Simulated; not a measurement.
# Ga_N in GaN (P6_3mc), charge −2, part 2 of 2

One charge state (−2) of a antisite in GaN (P6_3mc), run in a cell of 72 host atoms with 1 N taken out and 1 Ga put in.

Plane-wave PAW DFT, r2SCAN; relaxation and single points of a defect supercell at fixed charge in a uniform background.

So far: The structure; Geometry, r2SCAN.

### 3. Single point

Level of this step: plane-wave PAW DFT, r2SCAN; single point of a charged defect supercell on the structure relaxed with r2SCAN; PAW set soft_1.

Defect states can disperse in a cell of this size, so the energy is taken again at a 2×2×2 shifted mesh, on the relaxed structure. This run also reports how far each state near the gap is spread.

The sampling is now a 2×2×2 shifted mesh.

Contents of qm2.point/input.yaml:

```yaml
crystal:
  checkpoint: "../qm2.relax.run"
  host: checkpoint
total_charge: -2
basis:
  ecutwfc: 500
  xc_grid: 2
hamiltonian:
  xc: r2scan
  pseudopotentials: { kind: paw, paw: { folder: soft_1 } }
kpoints:
  mp_grid: { grid: [2, 2, 2], shift: [0.5, 0.5, 0.5] }
scf:
  occupations: { method: fermi_dirac, width: 0.01 }
  max_iter: 80
output:
  forces: true
  eigenvalues: true
  charged_corrections:
    epsilon: [5.83, 5.83, 6.02]
    static_epsilon: [10.1, 10.1, 11.19]
    defect_position: [0.555556, 0.444444, 0.437947]
  eigenstates: { localisation: true }
  populations: true
  band_densities: [{ bands: [v1, v1] }, { bands: [c1, c1] }]
  write_density: true
  write_potential: true
  volumetric_format: npy
checkpoint:
  read: "../qm2.relax.run"
  write: "../qm2.point.run"
  compress: false
  write_wavefunctions: false
  write_every: 100000
```

Started as:

```sh
dft run input.yaml --threads 4 --pin off --max-ram 15073MiB --backend cpu --events-out ev --progress --plain --runs-dir out
```

Numbers of over 12 decimals in the logs are rounded to 6 here.

Log:

```text
[...]
crystal.checkpoint: the structure is that of <dir>, a `relax` run, at its step 8: its result, under r2scan at a charge of -2 e; 72 atoms read, 0 with a starting moment; crystal.structure_sha256 for this input is
[...]
Crystal: 72 atoms, lattice volume = 818.845 Å³
Basis set: ecut = 500 eV, 20899 PW (Γ), exchange–correlation on 144×144×160 points (8 copies of the dense FFT grid, shifted against one another)
Bands: 401, of which v1, the nominal top of the filled ones, is band 329 counted from 1 (328 counted from 0)
Symmetry: 1 space group operations
[...]
k-points: 4 of 8 (time reversal used)
[...]
Stability of the state it starts from, as read at its close in the unpolarized treatment: not read negative (Ritz values of 1 − χ₀K, real part plus size of imaginary part, from 1.1 to 1.3, by its mixing steps under no symmetry)
[...]
SCF iter   8: F=-153724.612973 eV  HF=-153724.612973 eV  |F-HF|=9.49e-9  |Δ(HF+E_count)|=  5.82e-10  Δρ=1.64e-6  dr2=1.54e-8  dr2_τ=6.29e-10  ethr=1.52e-11  ⟨swp⟩=7.0  Hψ=8832  notcnv=0
SCF 1 converged in 8 iterations: F = -153724.612973 eV  dr2 = 1.54e-8
[...]
SCF converged after 8 iterations
Free energy (F): -153724.612973 eV
[...]
Internal energy: -153724.612973 eV  (E = F + TS)
E sigma→0 (E₀):  -153724.612973 eV
Fermi energy:    12.459742 eV
[...]
--- Forces (eV/Å), atoms counted from 1 ---
  atom   1  Ga    -0.01507330    -0.01991746    -0.01859405
  atom   2  Ga    -0.02045546    -0.00244717     0.00999591
  atom   3  N     -0.03190558    -0.09928118    -0.01242464
  [... 22 atoms left out ...]
  atom  26  Ga    -0.03198147    -0.01969033    -0.01882987
  atom  27  N      0.02905586     0.01416066    -0.00074074
  [... 5 atoms left out ...]
  atom  33  Ga    -0.02653037    -0.00092729    -0.02108982
  atom  34  Ga    -0.00154632     0.00060425     0.02104790
  atom  35  Ga     0.05213711    -0.01484025     0.04530397
  [... 1 atom left out ...]
  atom  37  Ga     0.00279216     0.00104730     0.01103715
  [... 20 atoms left out ...]
  atom  58  Ga    -0.01932641     0.03301946    -0.00177414
  atom  59  N      0.00860774    -0.03197139    -0.00563776
  [... 7 atoms left out ...]
  atom  67  N      0.07385027     0.08384977    -0.01578620
  [... 5 atoms left out ...]
  max |Σ_I F_I| component: 5.14e-3 eV/Å
[...]
F Makov-Payne    = n/a  (the rows are of the electrons' constant alone; dft place-levels tells what screens the charge)
[...]
--- Band table (eV) ---
[...]
[... further k-points left out ...]
--- Löwdin populations: 72 sites ---
  site symbol       q [e]
     0     Ga     12.1531
     1     Ga     12.1470
     2      N      5.8337
  [... 22 atoms left out ...]
    25     Ga     12.4109
    26      N      5.8334
  [... 5 atoms left out ...]
    32     Ga     12.3945
    33     Ga     12.4104
    34     Ga     13.7696
  [... 1 atom left out ...]
    36     Ga     12.1346
  [... 20 atoms left out ...]
    57     Ga     12.4106
    58      N      5.8334
  [... 7 atoms left out ...]
    66      N      5.8338
  [... 5 atoms left out ...]
  spilling = 0.001764 (of n_electrons = 658.000000)
--- Band densities, each state counted as filled ---
  window                                       electrons  max residual (eV)  cut levels
  bands: [v1, v1]                               2.000000            8.3e-10           0
  bands: [c1, c1]                               2.000000             7.5e-5           0
```

The job ended after 3 min (4 threads of Arm Neoverse V2, shared host; peak memory 7.3 GiB; 12 min of CPU time).

Under r2SCAN at a 2×2×2 shifted mesh the largest force component on this structure is 0.10 eV/Å.

From eigenstates.tsv, first k-point; energies on the run's zero. The participation number counts the atoms that a state is spread over, of 72; bands count from 0.

| spin | band | energy (eV) | occupation | participation | largest share on | share |
| --- | --- | --- | --- | --- | --- | --- |
| both | 323 | 9.004 | 2.00 | 39.4 | N39 | 0.07 |
| both | 324 | 9.162 | 2.00 | 45.6 | N39 | 0.04 |
| both | 325 | 9.215 | 2.00 | 42.1 | N52 | 0.04 |
| both | 326 | 11.316 | 2.00 | 8.8 | Ga35 | 0.26 |
| both | 327 | 11.419 | 2.00 | 8.4 | Ga35 | 0.27 |
| both | 328 | 11.710 | 2.00 | 8.2 | Ga35 | 0.27 |
| both | 329 | 13.554 | 0.00 | 68.6 | N24 | 0.02 |
| both | 330 | 14.274 | 0.00 | 59.2 | N55 | 0.03 |
| both | 331 | 14.310 | 0.00 | 61.2 | N39 | 0.03 |
| both | 332 | 14.482 | 0.00 | 68.1 | Ga53 | 0.02 |
| both | 333 | 14.548 | 0.00 | 63.9 | Ga5 | 0.03 |

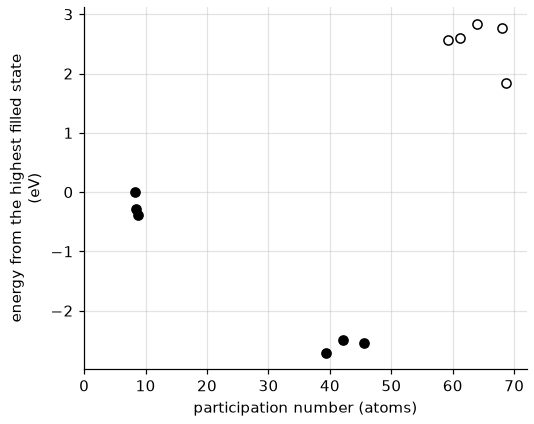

States next to the filling edge at the first k-point: energy against spread. Filled marks are occupied, open marks empty.

Under r2SCAN at the first k-point of a 2×2×2 shifted mesh, the highest filled state is spread over 8 of 72 atoms, and the lowest empty one, 1.84 eV above it, is spread over 69 of 72 atoms.

Valence electrons by atom (Löwdin), nearest atoms first, with the excess over far atoms of the same element, which can also hold differences between inequivalent host sites (the log counts sites from 0):

| atom | distance from the centre (Å) | electrons | excess |
| --- | --- | --- | --- |
| Ga35 | 0.05 | 13.770 | 1.600 |
| Ga58 | 2.13 | 12.411 | 0.241 |
| Ga26 | 2.14 | 12.411 | 0.241 |
| Ga34 | 2.15 | 12.410 | 0.240 |
| Ga33 | 2.22 | 12.394 | 0.224 |
| Ga37 | 3.10 | 12.135 | -0.035 |
| N67 | 3.25 | 5.834 | -0.003 |
| N59 | 3.26 | 5.833 | -0.003 |

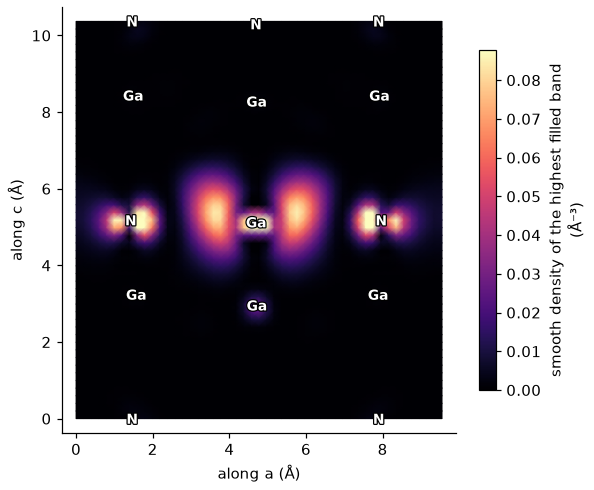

Smooth density of the highest filled band in the ac plane at fractional y = 0.444, through the centre, with atoms of Ga and N within 0.45 Å of it.

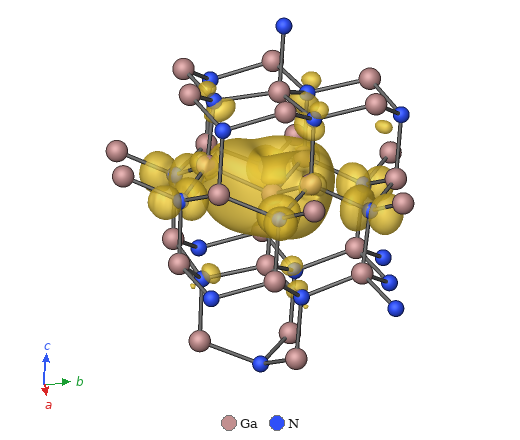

Surface of smooth density of the highest filled band = 0.014 Å⁻³, which holds about 70 % of the integral of its size. Atoms within 5.5 Å of the centre are drawn.

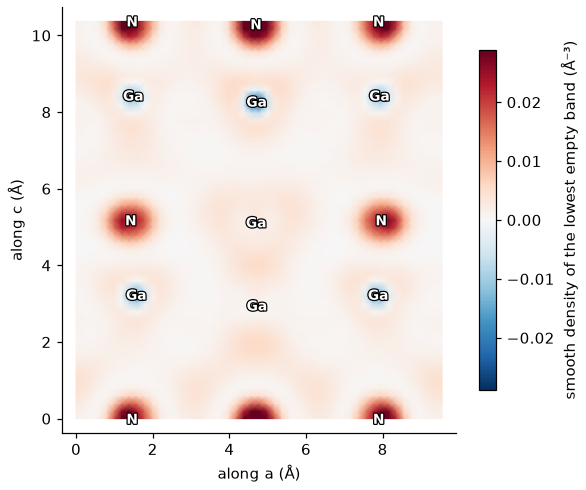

Smooth density of the lowest empty band in the ac plane at fractional y = 0.444, through the centre, with atoms of Ga and N within 0.45 Å of it.

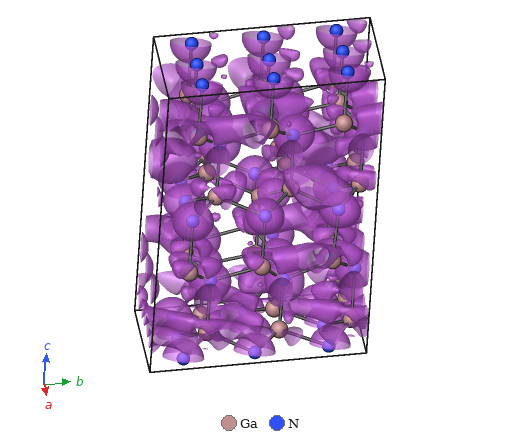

Surfaces of smooth density of the lowest empty band = ±0.0035 Å⁻³, which hold about 50 % of the integral of its size. The two colours are the two signs.

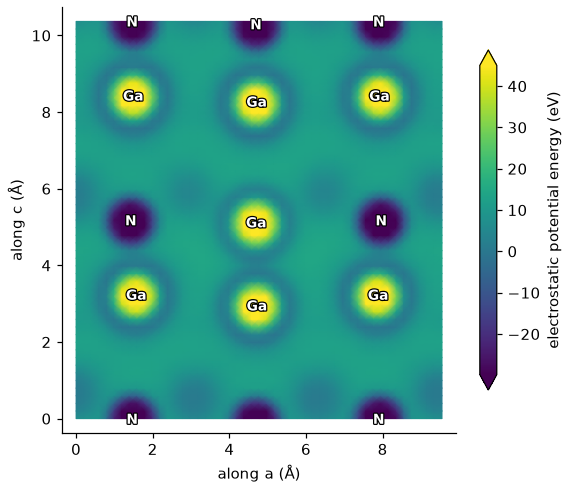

Electrostatic potential energy in the ac plane at fractional y = 0.444, through the centre, with atoms of Ga and N within 0.45 Å of it. With pseudopotentials it is smooth inside the atoms' cores, unlike the true potential.

From the caveats of place-levels on the r2SCAN run of this state at a 2×2×2 shifted mesh, each cut to its opening words:

- charge −2: it parts from the run that its charge is read beside by 2 carriers, of which the mean alone is read, by its potential at epsilon [5.83, 5.83, 6.02], taken for [...]
- charge −2: a band-filling correction moves a carrier to the host's band edge, which changes its energy by -0.434 eV
- charge −2: its alignment with the host at atomic sites is doubtful: the mean over the far sites moves by +0.0886 eV from their farther parts to their nearer, more than [...]
- charge −2: its displacements don't fall off away from the defect: farther atoms stand 0.034 Å off the host's places

### 4. What came out

```
charge                                                                 : −2
total moment                                                           : none, the run has no spin polarisation
energy gained in the first finished relaxation of this state as set up : 5.11 eV, from the randomly displaced start
largest displacement from the ideal sites                              : 0.27 Å
neighbours of Ga35                                                     : Ga 2.15, Ga 2.16, Ga 2.16, Ga 2.17, Ga 3.15, N 3.26, N 3.26, N 3.26, N 3.26, N 3.27, N 3.28, N 3.29, N 3.31, N 3.31 Å
move of Ga35 off its site                                              : 0.06 Å
highest filled state at the first k-point                              : spread over 8 of 72 atoms
lowest empty state at the first k-point                                : 1.84 eV above it, spread over 69 of 72 atoms
```

What this shows: At charge −2 the cell relaxes by 5.11 eV from its start (a figure that depends in part on that start) in its first finished relaxation; after the last one (r2SCAN) atoms stand up to 0.27 Å from the ideal sites; at the first k-point the highest filled state is spread over 8 of 72 atoms and the lowest empty one lies 1.84 eV above it. place-levels (r2SCAN) holds charge −2 at 0 μB, and puts (−1/−2) at 2.35 eV (with band filling) above the valence top, with a gap of 2.35 eV. The energy fell by 5.114 eV from the randomly displaced start; against the sites as typed, Ga33 ends farthest off, by 0.27 Å, once the mean shift is taken out. Against a neutral run at the same places, place-levels reads the difference in charge as narrow (1.38 Å where it is widest against the cell, wide from 1.43 Å); the carrier so read can be that of either run. Under r2SCAN at a 2×2×2 shifted mesh, the place-levels run that reads this state adds a band-filling term of -0.43 eV, which it does where it finds carriers beyond a band edge of the host. What this leaves open: r2SCAN makes the gap too small and tends to spread out bound carriers.

[Logs are printed without paths, hosts, clocks, repeated set-up lines and the standing remarks that a program may print on its own settings, such as how far it seeks lower states.]

[Hosts, paths, dates, database ids (printed as entryN), source tags and the programs' standing remarks are cut or masked in the printed files.]

[A defect's name tells the site on which it was built; relaxed atoms can leave that site.]

[For some hosts the program warned that the k-mesh of the response run may be too coarse for force constants and the static dielectric constant; such warnings are not shown here.]
